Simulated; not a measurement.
# Charge state +1 of Ni_B in BP (F-43m), part 2 of 2

One charge state (+1) of a substitutional impurity in BP (F-43m), run in a cell of 54 host atoms with 1 B taken out and 1 Ni put in.

Plane-wave PAW DFT, r2SCAN; relaxation and single points of a defect supercell at fixed charge in a uniform background.

So far: The structure; Geometry, r2SCAN.

### 3. Single point

Level of this step: plane-wave PAW DFT, r2SCAN; single point of a charged defect supercell on the structure relaxed with r2SCAN; PAW set soft_1.

This run also reports how far each state near the gap is spread.

Contents of qp1.point/input.yaml:

```yaml
crystal:
  checkpoint: "../qp1.relax.run"
  host: checkpoint
total_charge: 1
basis:
  ecutwfc: 500
  xc_grid: 2
hamiltonian:
  xc: r2scan
  pseudopotentials: { kind: paw, paw: { folder: soft_1 } }
kpoints:
  mp_grid: { grid: [2, 2, 2], shift: [0.5, 0.5, 0.5] }
scf:
  occupations: { method: fixed }
  max_iter: 100
output:
  forces: true
  eigenvalues: true
  charged_corrections:
    epsilon: 9.31
    static_epsilon: 9.42
    defect_position: [0.666667, 0.333333, 0.666667]
  eigenstates: { localisation: true }
  populations: true
checkpoint:
  read: "../qp1.relax.run"
  write: "../qp1.point.run"
  compress: false
  write_wavefunctions: false
  write_every: 100000
```

Launch:

```console
dft run input.yaml --threads 4 --pin off --max-ram 7536MiB --backend cpu --events-out ev --progress --plain --runs-dir out
```

Numbers of over 12 decimals in the logs are rounded to 6 here.

The log of the run:

```text
[...]
crystal.checkpoint: the structure is that of <dir>, a `relax` run, at its step 6: its result, under r2scan at a charge of 1 e; 54 atoms read, 0 with a starting moment; crystal.structure_sha256 for this input is
[...]
Crystal: 54 atoms, lattice volume = 630.129 Å³
Basis set: ecut = 500 eV, 16049 PW (Γ), exchange–correlation on 144×144×144 points (8 copies of the dense FFT grid, shifted against one another)
Bands: 169, of which v1, the nominal top of the filled ones, is band 115 counted from 1 (114 counted from 0)
Symmetry: 1 space group operations
[...]
k-points: 4 of 8 (time reversal used)
[...]
Stability of the state it starts from, as read at its close in the unpolarized treatment: not read negative (Ritz values of 1 − χ₀K, real part plus size of imaginary part, from 1.0 to 2.2, by its mixing steps under no symmetry)
[...]
SCF iter   1: F=—  HF=-30446.557962 eV  |F-HF|=—  |Δ(HF+E_count)|=         —  Δρ=2.67e-6  dr2=3.44e-8  dr2_τ=6.04e-10  ethr=4.73e-11  ⟨swp⟩=3.0  Hψ=1597  notcnv=0
[...]
SCF iter   3: F=-30446.557962 eV  HF=-30446.557962 eV  |F-HF|=6.32e-9  |Δ(HF+E_count)|=   8.58e-9  Δρ=1.97e-6  dr2=1.90e-8  dr2_τ=2.20e-10  ethr=1.50e-11  ⟨swp⟩=3.0  Hψ=1989  notcnv=0
SCF 1 converged in 3 iterations: F = -30446.557962 eV  dr2 = 1.90e-8
[...]
SCF converged after 3 iterations
Free energy (F): -30446.557962 eV
[...]
Internal energy: -30446.557962 eV  (E = F + TS)
E sigma→0 (E₀):  -30446.557962 eV
Fermi energy:    9.689929 eV
[...]
--- Forces (eV/Å), atoms counted from 1 ---
  atom   1  B     -0.00125733    -0.00097844    -0.00045960
  atom   2  P     -0.00171605     0.00034568    -0.00225662
  [... 19 atoms left out ...]
  atom  22  P      0.00156178    -0.00149361     0.00063593
  [... 1 atom left out ...]
  atom  24  P      0.00025194    -0.00139892    -0.00250508
  [... 3 atoms left out ...]
  atom  28  P     -0.00449745    -0.00075081    -0.00296472
  atom  29  B     -0.00227023    -0.00091139    -0.00054300
  [... 5 atoms left out ...]
  atom  35  B     -0.00144769     0.00224963    -0.00110118
  [... 4 atoms left out ...]
  atom  40  P     -0.00060995    -0.00231922     0.00128564
  atom  41  B     -0.00077179     0.00107900    -0.00023167
  [... 3 atoms left out ...]
  atom  45  B     -0.00024411     0.00006473    -0.00082403
  [... 1 atom left out ...]
  atom  47  Ni    -0.00145163    -0.00217187    -0.00202900
  [... 5 atoms left out ...]
  atom  53  B      0.00033240     0.00015398    -0.00019878
  [... 1 atom left out ...]
  max |Σ_I F_I| component: 4.03e-3 eV/Å
--- Charged-cell corrections in eV (Makov–Payne, q = +1.000 e, ε = 9.310 of the electrons, 9.420 with the ions) ---
[...]
E_corr1          = +0.260537  (monopole, q²α_M/2εL)
  F Makov-Payne    = n/a  (the rows are of the electrons' constant alone; dft place-levels tells what screens the charge)
[...]
--- Band table (eV) ---
[...]
[... further k-points left out ...]
--- Löwdin populations: 54 sites ---
  site symbol       q [e]
     0      B      3.6254
     1      P      4.2631
  [... 19 atoms left out ...]
    21      P      4.4601
  [... 1 atom left out ...]
    23      P      4.4918
  [... 3 atoms left out ...]
    27      P      4.4920
    28      B      3.6278
  [... 5 atoms left out ...]
    34      B      3.6287
  [... 4 atoms left out ...]
    39      P      4.4919
    40      B      3.6279
  [... 3 atoms left out ...]
    44      B      3.6278
  [... 1 atom left out ...]
    46     Ni     17.4888
  [... 5 atoms left out ...]
    52      B      3.6278
  [... 1 atom left out ...]
  spilling = 0.008590 (of n_electrons = 230.000000)
```

The job ended after 36 s (4 threads of Arm Neoverse V1, shared host; peak memory 2.7 GiB).

From eigenstates.tsv, first k-point; energies on the run's zero. The participation number counts the atoms that a state is spread over, of 54; bands count from 0.

| spin | band | energy (eV) | occupation | participation | largest share on | share |
| --- | --- | --- | --- | --- | --- | --- |
| both | 109 | 8.127 | 2.00 | 46.7 | Ni47 | 0.04 |
| both | 110 | 8.127 | 2.00 | 46.7 | Ni47 | 0.04 |
| both | 111 | 8.196 | 2.00 | 43.8 | Ni47 | 0.04 |
| both | 112 | 8.844 | 2.00 | 41.6 | Ni47 | 0.05 |
| both | 113 | 8.845 | 2.00 | 41.6 | Ni47 | 0.05 |
| both | 114 | 9.690 | 2.00 | 7.2 | Ni47 | 0.30 |
| both | 115 | 10.254 | 0.00 | 9.3 | Ni47 | 0.25 |
| both | 116 | 10.255 | 0.00 | 9.3 | Ni47 | 0.25 |
| both | 117 | 11.353 | 0.00 | 52.6 | P14 | 0.03 |
| both | 118 | 11.358 | 0.00 | 51.9 | P16 | 0.03 |
| both | 119 | 11.358 | 0.00 | 51.9 | P32 | 0.03 |

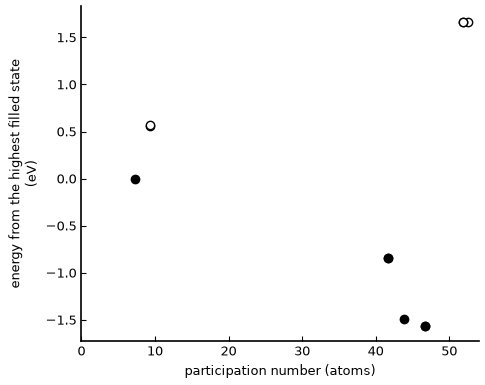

States next to the filling edge at the first k-point: energy against spread. Filled marks are occupied, open marks empty.

Under r2SCAN at the first k-point of a 2×2×2 shifted mesh, the highest filled state is spread over 7 of 54 atoms, and the lowest empty one, 0.56 eV above it, is spread over 9 of 54 atoms.

Löwdin populations of the atoms near the centre, and their excess over far atoms of the same element, which can also hold differences between inequivalent host sites (the log counts sites from 0):

| atom | distance from the centre (Å) | electrons | excess |
| --- | --- | --- | --- |
| Ni47 | 0.04 | 17.489 | - |
| P22 | 2.09 | 4.460 | 0.188 |
| P28 | 2.12 | 4.492 | 0.220 |
| P24 | 2.12 | 4.492 | 0.220 |
| P40 | 2.13 | 4.492 | 0.220 |
| B29 | 3.21 | 3.628 | 0.003 |
| B45 | 3.22 | 3.628 | 0.003 |
| B41 | 3.22 | 3.628 | 0.003 |

From the caveats of place-levels on the r2SCAN run of this state at a 2×2×2 shifted mesh, each cut to its opening words:

- charge +1: its alignment with the host at atomic sites is doubtful: the mean over the far sites moves by -0.1253 eV from their farther parts to their nearer, more than [...]

### 4. Summary of results

| Item | Value |
| --- | --- |
| charge | +1 |
| total moment | none, the run has no spin polarisation |
| energy gained in the first finished relaxation of this state as set up | 2.14 eV, from the randomly displaced start |
| largest displacement from the ideal sites | 0.16 Å |
| neighbours of Ni47 | P 2.11, P 2.11, P 2.11, P 2.12, B 3.19, B 3.19, B 3.19, B 3.23, B 3.23, B 3.23, B 3.23, B 3.23, B 3.23, B 3.25 Å |
| correction by place-levels, image charge and alignment (r2SCAN) | 0.33 eV |
| move of Ni47 off its site | 0.04 Å |
| highest filled state at the first k-point | spread over 7 of 54 atoms |
| lowest empty state at the first k-point | 0.56 eV above it, spread over 9 of 54 atoms |

In words: At charge +1 the cell relaxes by 2.14 eV from its start (a figure that depends in part on that start) in its first finished relaxation; after the last one (r2SCAN) atoms stand up to 0.16 Å from the ideal sites; at the first k-point the highest filled state is spread over 7 of 54 atoms and the lowest empty one lies 0.56 eV above it. place-levels (r2SCAN) holds charge +1 at 0 μB (lowest), 2 μB (0.32 eV over the lowest) and 4 μB (1.28 eV over the lowest), and puts (+1/0) at 0.31 eV above the valence top, with a gap of 1.41 eV. The energy fell by 2.138 eV from the randomly displaced start; against the sites as typed, P28 ends farthest off, by 0.16 Å, once the mean shift is taken out. Against a neutral run at the same places, place-levels reads the difference in charge as narrow (1.29 Å where it is widest against the cell, wide from 1.36 Å); the carrier so read can be that of either run. What this leaves open: r2SCAN makes the gap too small and tends to spread out bound carriers.

[Logs are printed without paths, hosts, clocks, repeated set-up lines and the standing remarks that a program may print on its own settings, such as how far it seeks lower states.]

[Hosts, paths, dates, database ids (printed as entryN), source tags and the programs' standing remarks are cut or masked in the printed files.]

[A defect's name tells the site on which it was built; relaxed atoms can leave that site.]

[For some hosts the program warned that the k-mesh of the response run may be too coarse for force constants and the static dielectric constant; such warnings are not shown here.]
